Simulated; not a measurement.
**Preparing BaTiO3 (R3m) as a host crystal**

Aim: the runs on the perfect crystal BaTiO3 (R3m) that a defect calculation needs first.

Method: plane-wave PAW DFT, PBEsol; relaxation of the host's cell and atoms; PAW set soft_1, in the first sound run; inputs show where later runs differ.

## (1) Set-up

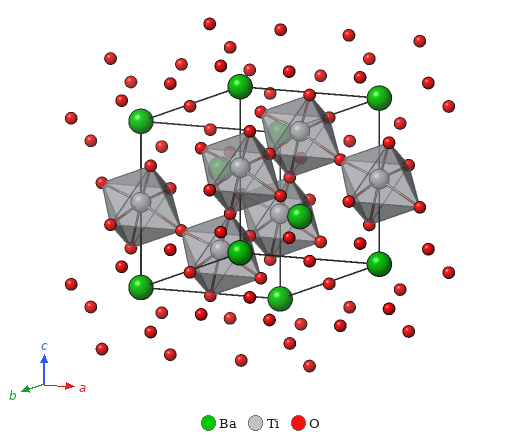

The cell as given, from a free direction (barium green, titanium light grey, oxygen red). This picture shows the conventional cell, with its axes. Some periodic images of atoms are drawn too.

## (2) Host cell relaxation

Lattice and positions are set free, within the symmetry that the program keeps.

File cell/input.yaml:

```yaml
crystal:
  lattice:
    - [2.8482561, 1.6444414, 2.3355603]
    - [-2.8482561, 1.6444414, 2.3355603]
    - [0.0, -3.2888829, 2.3355603]
  atoms:
    - { symbol: Ba, position: [0.00014604, 0.00014604, 0.00014604] }
    - { symbol: Ti, position: [0.51333771, 0.51333771, 0.51333771] }
    - { symbol: O, position: [0.48895031, 0.97971663, 0.48895031] }
    - { symbol: O, position: [0.48895031, 0.48895031, 0.97971663] }
    - { symbol: O, position: [0.97971663, 0.48895031, 0.48895031] }
basis:
  ecutwfc: 420
  xc_grid: 2
hamiltonian:
  xc: pbesol
  pseudopotentials: { kind: paw, paw: { folder: soft_1 }, xc_functional: pbe }
kpoints:
  mp_grid: { grid: [7, 7, 7] }
scf:
  occupations: { method: fixed }
  max_iter: 100
relax:
  f_tol: 0.005
  max_steps: 60
  cell: {}
output:
  forces: true
  stress: true
checkpoint:
  write: "../cell.run"
  compress: false
  write_wavefunctions: false
  write_every: 100000
```

The run is started by

```bash
> dft run input.yaml --threads 4 --pin off --max-ram 17899MiB --backend cpu --events-out ev --progress --plain --runs-dir out
```

Numbers of over 12 decimals in the logs are rounded to 6 here.

The program printed:

```text
[... repeated set-up lines and file paths are left out, and long positions are rounded to six places ...]
Engine: dft, aarch64-unknown-linux-gnu
Pseudopotentials: kind: paw
Pseudopotential: Ba, paw, valence charge 10, recommended cutoff 420 eV (normal), soft_1/Ba.paw
Pseudopotential: Ti, paw, valence charge 12, recommended cutoff 420 eV (normal), soft_1/Ti.paw
Pseudopotential: O, paw, valence charge 6, recommended cutoff 420 eV (normal), soft_1/O.paw
Functional definition: PBEsol
  exchange = pbesol_x
  correlation = pbesol_c
Crystal: 5 atoms, lattice volume = 65.636 Å³
Basis set: ecut = 420 eV, 1309 PW (Γ), exchange–correlation on 54×54×54 points (8 copies of the dense FFT grid, shifted against one another)
Bands: 25, of which v1, the nominal top of the filled ones, is band 20 counted from 1 (19 counted from 0)
Symmetry: 6 space group operations
Space group: R3m (ITA 160), of the structure as read, at distance tolerance 4.0e-5 Å
k-points: 44 of 343 (time reversal used)
Non-local potential: Ba, projectors of the file, l = 0: 3, l = 1: 2, l = 2: 2, l = 3: 2
Non-local potential: Ti, projectors of the file, l = 0: 3, l = 1: 2, l = 2: 3, l = 3: 1
Non-local potential: O, projectors of the file, l = 0: 2, l = 1: 2, l = 2: 1
PAW form: soft (Blöchl's): semilocal exchange-correlation on the pseudo side does not see the compensation charge
PAW frozen core: Ba, regenerated for the run's functional, and the local potential with it (the file was generated under x = pbe(κ = 0.804, μ = 0.219515), c = pbe(β = 0.066725))
PAW frozen core: Ti, regenerated for the run's functional, and the local potential with it (the file was generated under x = pbe(κ = 0.804, μ = 0.219515), c = pbe(β = 0.066725))
PAW frozen core: O, regenerated for the run's functional, and the local potential with it (the file was generated under x = pbe(κ = 0.804, μ = 0.219515), c = pbe(β = 0.066725))
PAW one-centre angular grid: Ba, 194 points (default); XC on 64 Gauss nodes
PAW one-centre angular grid: Ti, 590 points (default); XC on 64 Gauss nodes
PAW one-centre angular grid: O, 110 points (default); XC on 64 Gauss nodes
Initial density: superposition of atomic densities (chi_scale 0.1, normalization cell, long waves kept (reshape's long-wave potential 0.00 eV rms))
Initial wavefunctions: pseudopotential atomic-orbital guess
Functional: x = pbesol(κ = 0.804, μ = 0.123457), c = pbesol(β = 0.046)
SCF iter   1: F=—  HF=-10028.079019 eV  |F-HF|=—  |Δ(HF+E_count)|=         —  Δρ=5.73e-2  dr2=2.07e0  ethr=3.10e-3  ⟨swp⟩=4.9  Hψ=4304  notcnv=0  defer=86
preconditioner: auto → Resta (q_TF=auto, 2.512 Å⁻¹)  ε∞=5.8  [insulator: Δε(μ)=2.613 eV  Ē_g=11.467 eV  n_scr=18 (ndim 8)  ℏωp=25.1 eV  f_vac=0.000  ε∞_Penn≈5.8]
SCF iter   2: F=—  HF=-10027.691992 eV  |F-HF|=—  |Δ(HF+E_count)|=   3.87e-1  Δρ=2.37e-2  dr2=5.14e-1  ethr=3.10e-3  ⟨swp⟩=2.2  Hψ=1977  notcnv=0  defer=50
SCF iter   3: F=—  HF=-10027.649382 eV  |F-HF|=—  |Δ(HF+E_count)|=   4.26e-2  Δρ=1.83e-2  dr2=2.05e-1  ethr=1.29e-3  ⟨swp⟩=2.3  Hψ=1733  notcnv=0  defer=87
SCF iter   4: F=—  HF=-10027.619680 eV  |F-HF|=—  |Δ(HF+E_count)|=   2.97e-2  Δρ=7.30e-3  dr2=4.18e-2  ethr=5.12e-4  ⟨swp⟩=2.0  Hψ=1723  notcnv=0  defer=85
SCF iter   5: F=—  HF=-10027.614469 eV  |F-HF|=—  |Δ(HF+E_count)|=   5.21e-3  Δρ=1.82e-3  dr2=2.17e-3  ethr=1.05e-4  ⟨swp⟩=2.3  Hψ=1744  notcnv=0  defer=125
SCF iter   6: F=—  HF=-10027.614783 eV  |F-HF|=—  |Δ(HF+E_count)|=   3.14e-4  Δρ=3.83e-4  dr2=8.99e-5  ethr=5.43e-6  ⟨swp⟩=2.0  Hψ=1735  notcnv=0  defer=129
SCF iter   7: F=—  HF=-10027.614507 eV  |F-HF|=—  |Δ(HF+E_count)|=   2.75e-4  Δρ=3.93e-5  dr2=7.40e-7  ethr=2.25e-7  ⟨swp⟩=2.1  Hψ=1778  notcnv=0  defer=51
SCF iter   8: F=-10027.614508 eV  HF=-10027.614508 eV  |F-HF|=5.57e-9  |Δ(HF+E_count)|=   5.66e-7  Δρ=7.82e-6  dr2=4.04e-8  ethr=2.50e-10  ⟨swp⟩=4.8  Hψ=3916  notcnv=0
SCF 1 converged in 8 iterations: F = -10027.614508 eV  dr2 = 4.04e-8
  greatest PAW one-centre occupation: 0.998 electrons in one spin orbital (limit 2), on the Ti atom at site 1 (counted from 0), in its partial waves of l = 0
relax step   1: F+E_penalty+E_count = -10027.61450782 eV  Δ(F+E_penalty+E_count) = +0.000e0 eV  max|allowed force component| = 1.872e-1 eV/Å  Δτ_max = 0.0000 Å  P = -4.579 GPa  Ω = 65.636 Å³  (8 SCF iters, dr2 threshold 1.00e-7 eV, accepted)
[... the SCF cycles and remarks between the steps are left out from here to the last step ...]
relax step   2: F+E_penalty+E_count = -10027.64613203 eV  Δ(F+E_penalty+E_count) = -3.162e-2 eV  max|allowed force component| = 1.233e-1 eV/Å  Δτ_max = 0.0166 Å  P = +0.809 GPa  Ω = 63.400 Å³  energy of the carried Pulay correction = +5.714e-3 eV  (6 SCF iters, dr2 threshold 5.00e-7 eV, accepted)
relax step   3: F+E_penalty+E_count = -10027.64733413 eV  Δ(F+E_penalty+E_count) = -1.202e-3 eV  max|allowed force component| = 9.589e-2 eV/Å  Δτ_max = 0.0122 Å  P = -0.030 GPa  Ω = 63.725 Å³  energy of the carried Pulay correction = +4.870e-3 eV  (5 SCF iters, dr2 threshold 5.00e-7 eV, accepted)
relax step   4: F+E_penalty+E_count = -10027.64743082 eV  Δ(F+E_penalty+E_count) = -9.669e-5 eV  max|allowed force component| = 4.120e-2 eV/Å  Δτ_max = 0.0048 Å  P = -0.063 GPa  Ω = 63.742 Å³  energy of the carried Pulay correction = +4.826e-3 eV  (5 SCF iters, dr2 threshold 5.00e-7 eV, accepted)
relax step   5: F+E_penalty+E_count = -10027.64771461 eV  Δ(F+E_penalty+E_count) = -2.838e-4 eV  max|allowed force component| = 5.793e-2 eV/Å  Δτ_max = 0.0024 Å  P = +0.004 GPa  Ω = 63.697 Å³  energy of the carried Pulay correction = +4.942e-3 eV  (4 SCF iters, dr2 threshold 1.30e-7 eV, accepted)
relax step   6: F+E_penalty+E_count = -10027.64847597 eV  Δ(F+E_penalty+E_count) = -7.614e-4 eV  max|allowed force component| = 4.244e-2 eV/Å  Δτ_max = 0.0145 Å  P = -0.028 GPa  Ω = 63.480 Å³  energy of the carried Pulay correction = +5.506e-3 eV  (6 SCF iters, dr2 threshold 2.10e-7 eV, accepted)
relax step   7: F+E_penalty+E_count = -10027.64857763 eV  Δ(F+E_penalty+E_count) = -1.017e-4 eV  max|allowed force component| = 8.159e-4 eV/Å  Δτ_max = 0.0058 Å  P = -0.002 GPa  Ω = 63.546 Å³  energy of the carried Pulay correction = +5.333e-3 eV  (5 SCF iters, dr2 threshold 1.56e-7 eV, accepted)
relax step   8: F+E_penalty+E_count = -10027.64395593 eV  Δ(F+E_penalty+E_count) = +4.622e-3 eV  max|allowed force component| = 3.105e-4 eV/Å  Δτ_max = 0.0000 Å  P = -0.112 GPa  Ω = 63.546 Å³  stress off target by 1.17e-1 GPa  SCF on the basis re-selected at this cell (its energy is not comparable with the rows above)  (7 SCF iters)
relax step   9: F+E_penalty+E_count = -10027.64417690 eV  Δ(F+E_penalty+E_count) = -2.210e-4 eV  max|allowed force component| = 4.468e-3 eV/Å  Δτ_max = 0.0011 Å  P = +0.058 GPa  Ω = 63.469 Å³  energy of the carried Pulay correction = +2.059e-4 eV  (4 SCF iters, dr2 threshold 3.42e-8 eV, accepted)
relax step  10: F+E_penalty+E_count = -10027.64412807 eV  Δ(F+E_penalty+E_count) = +4.884e-5 eV  max|allowed force component| = 1.649e-4 eV/Å  Δτ_max = 0.0002 Å  P = +0.000 GPa  Ω = 63.489 Å³  energy of the carried Pulay correction = +1.523e-4 eV  (4 SCF iters, dr2 threshold 8.62e-9 eV, accepted)
iter 1 solved again at ethr=1.65e-8 eV; its pass at ethr=3.10e-3 eV (dr2=6.59e-6 eV) is discarded
SCF iter   1: F=—  HF=-10027.644303 eV  |F-HF|=—  |Δ(HF+E_count)|=         —  Δρ=1.45e-5  dr2=8.45e-8  ethr=1.65e-8  ⟨swp⟩=3.7  Hψ=7201  notcnv=0  defer=127
SCF iter   2: F=—  HF=-10027.643969 eV  |F-HF|=—  |Δ(HF+E_count)|=   3.34e-4  Δρ=1.32e-5  dr2=9.62e-8  ethr=2.11e-10  ⟨swp⟩=2.9  Hψ=2044  notcnv=0  defer=77
SCF iter   3: F=—  HF=-10027.643969 eV  |F-HF|=—  |Δ(HF+E_count)|=   1.37e-8  Δρ=5.06e-6  dr2=6.70e-9  ethr=2.11e-10  ⟨swp⟩=2.3  Hψ=1348  notcnv=0  defer=77
SCF iter   4: F=—  HF=-10027.643969 eV  |F-HF|=—  |Δ(HF+E_count)|=   1.25e-9  Δρ=2.33e-6  dr2=1.20e-9  ethr=1.67e-11  ⟨swp⟩=1.9  Hψ=1107  notcnv=0  defer=77
SCF iter   5: F=-10027.643969 eV  HF=-10027.643969 eV  |F-HF|=1.82e-12  |Δ(HF+E_count)|=  5.26e-10  Δρ=1.62e-7  dr2=1.19e-11  ethr=1.00e-12  ⟨swp⟩=2.8  Hψ=4241  notcnv=0
SCF 11 converged in 5 iterations: F = -10027.643969 eV  dr2 = 1.19e-11
relax step  11: F+E_penalty+E_count = -10027.64396943 eV  Δ(F+E_penalty+E_count) = +1.586e-4 eV  max|allowed force component| = 1.518e-4 eV/Å  Δτ_max = 0.0000 Å  P = -0.002 GPa  Ω = 63.489 Å³  stress off target by 1.66e-3 GPa  SCF on the basis re-selected at this cell (its energy is not comparable with the rows above)  (5 SCF iters)
basis re-selected at this cell: Δ(F+E_penalty+E_count) = +1.586e-4 eV, ΔP = -0.002 GPa vs the last step (what re-selecting the basis moved, of the pressure what is left beyond the Pulay correction that the steps carried, after the strain that the cell walked [...]
SCF converged after 5 iterations
Free energy (F): -10027.643969 eV
Harris-Foulkes:  -10027.643969 eV  (|F-HF|=1.82e-12)
Internal energy: -10027.643969 eV  (E = F + TS)
E sigma→0 (E₀):  -10027.643969 eV
Fermi energy:    10.157031 eV
--- Per-component energies (eV) ---
  E_band       = -138.642970
  E_kinetic    = 946.033036
  E_local      = -2175.604810  (includes V_loc(G=0)·N_el)
  E_nonlocal   = 311.170952
  E_hartree    = 835.903099
  E_xc         = -527.581529
  E_vxc        = -550.273919  (∫ρ·V_xc dr)
  E_paw        = -6595.480109  (= ΣΔE_a)
  E_vpaw       = -341.776598  (= ΣTr[D̂ρ^β])
  E_aug_tail   = 0.002195  (compensation charges beyond the density's cutoff)
  E_ewald      = -2822.483489
  E_core_change = 0.396686  (= ΣΔE_core)
  E_smearing   = -0.000000  (= −TS)
  E_closure    = 0.000000  (closes the sum)
  Σ components = -10027.643969   (vs F -10027.643969, Δ=0.00e0)
--- Forces (eV/Å), atoms counted from 1 ---
  atom   1  Ba     0.00000000    -0.00000000     0.00015201
  atom   2  Ti     0.00000000    -0.00000000     0.00012527
  atom   3  O     -0.00012979     0.00007493    -0.00009210
  atom   4  O      0.00000000    -0.00014987    -0.00009210
  atom   5  O      0.00012979     0.00007493    -0.00009210
  max |Σ_I F_I| component: 9.82e-7 eV/Å
--- Stress (GPa, compression-positive) ---
       -0.001663      -0.000000      -0.000000
       -0.000000      -0.001663      -0.000000
       -0.000000      -0.000000      -0.001588
  P = ⅓ Tr σ = -0.0016 GPa (-0.016 kbar)
--- Relaxed structure (9 steps of the walk, 9 accepted, 2 SCFs on fresh bases) ---
  F+E_penalty+E_count = -10027.64396943 eV   max|allowed force component| = 1.518e-4 eV/Å   (the final SCF, on the basis selected at the relaxed cell)
  cell:  # Å, volume = 63.4888 Å³
    - [2.817601, 1.626743, 2.308593]
    - [-2.817601, 1.626743, 2.308593]
    - [0, -3.253485, 2.308593]
  atoms:
    - { symbol: Ba, position: [0.000451, 0.000451, 0.000451] }
    - { symbol: Ti, position: [0.511453, 0.511453, 0.511453] }
    - { symbol: O, position: [0.488484, 0.982228, 0.488484] }
    - { symbol: O, position: [0.488484, 0.488484, 0.982228] }
    - { symbol: O, position: [0.982228, 0.488484, 0.488484] }
```

It took 20 s on 4 threads of Arm Neoverse V1, shared host; peak memory 0.46 GiB; 72 s of CPU time.

Relaxation path:

| step | energy less that of the first step (eV) | largest force component (eV/Å) | pressure (GPa) | volume (Å³) |
| --- | --- | --- | --- | --- |
| 1 | 0.0000 | 0.1872 | -4.58 | 65.64 |
| 2 | -0.0316 | 0.1233 | 0.81 | 63.40 |
| 3 | -0.0328 | 0.0959 | -0.03 | 63.73 |
| 4 | -0.0329 | 0.0412 | -0.06 | 63.74 |
| 5 | -0.0332 | 0.0579 | 0.00 | 63.70 |
| 6 | -0.0340 | 0.0424 | -0.03 | 63.48 |
| 7 | -0.0341 | 0.0008 | 0.00 | 63.55 |
| 8 | -0.0294 | 0.0003 | -0.11 | 63.55 |
| 9 | -0.0297 | 0.0045 | 0.06 | 63.47 |
| 10 | -0.0296 | 0.0002 | 0.00 | 63.49 |
| 11* | -0.0295 | 0.0002 | 0.00 | 63.49 |

Relaxation steps marked * repeat the geometry before them on a plane-wave basis chosen anew for their cell, so energy and pressure can jump there. The log counts 2 steps on a newly chosen plane-wave basis, not all of them marked here; energy and pressure can jump at such steps.

Forces are held to the 6 operations that the run works with; a distortion that breaks them can't arise in this run.

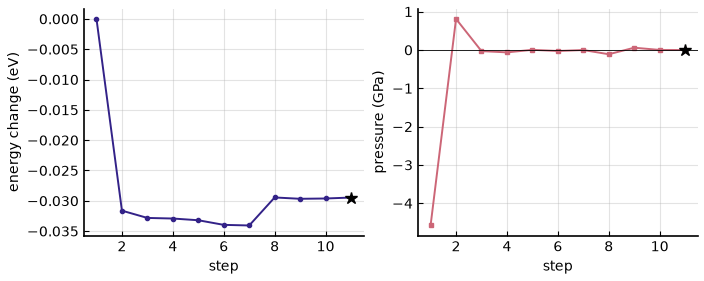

Energy and pressure along the relaxation. Stars mark steps on a basis chosen anew.

| conventional cell, symmetrised | before | after | change |
| --- | --- | --- | --- |
| a (Å) | 5.697 | 5.635 | -1.1 % |
| b (Å) | 5.697 | 5.635 | -1.1 % |
| c (Å) | 7.007 | 6.926 | -1.2 % |
| volume (Å³/atom) | 13.13 | 12.70 | -3.3 % |

The atoms that moved most (Å, as changes of fractional coordinates times the final cell):

| atom | dx | dy | dz | length |
| --- | --- | --- | --- | --- |
| Ti2 | 0.000 | 0.000 | -0.013 | 0.013 |
| O4 | 0.000 | -0.010 | 0.004 | 0.010 |
| O5 | 0.008 | 0.005 | 0.004 | 0.010 |
| O3 | -0.008 | 0.005 | 0.004 | 0.010 |

Final coordinates:

```xyz
5
Lattice="2.8176 1.6267 2.3086 -2.8176 1.6267 2.3086 0.0000 -3.2535 2.3086" Properties=species:S:1:pos:R:3 pbc="T T T"
Ba    0.0000    0.0000    0.0031
Ti    0.0000    0.0000    3.5422
O    -1.3912    0.8032    4.5230
O     0.0000   -1.6064    4.5230
O     1.3912    0.8032    4.5230
```

Numbers from this step:

```yaml
pressure: -0.001638 GPa
```

The relaxation ends with a largest force component of 1.5e-4 eV/Å and a pressure of 0.00 GPa.

(Continued in part 2 of 4.)

[Logs are printed without paths, hosts, clocks, repeated set-up lines and the standing remarks that a program may print on its own settings, such as how far it seeks lower states.]

[Hosts, paths, dates, database ids (printed as entryN), source tags and the programs' standing remarks are cut or masked in the printed files.]

[Runs of the host that timed out are not shown.]

[For some hosts the program warned that the k-mesh of the response run may be too coarse for force constants and the static dielectric constant; such warnings are not always shown.]
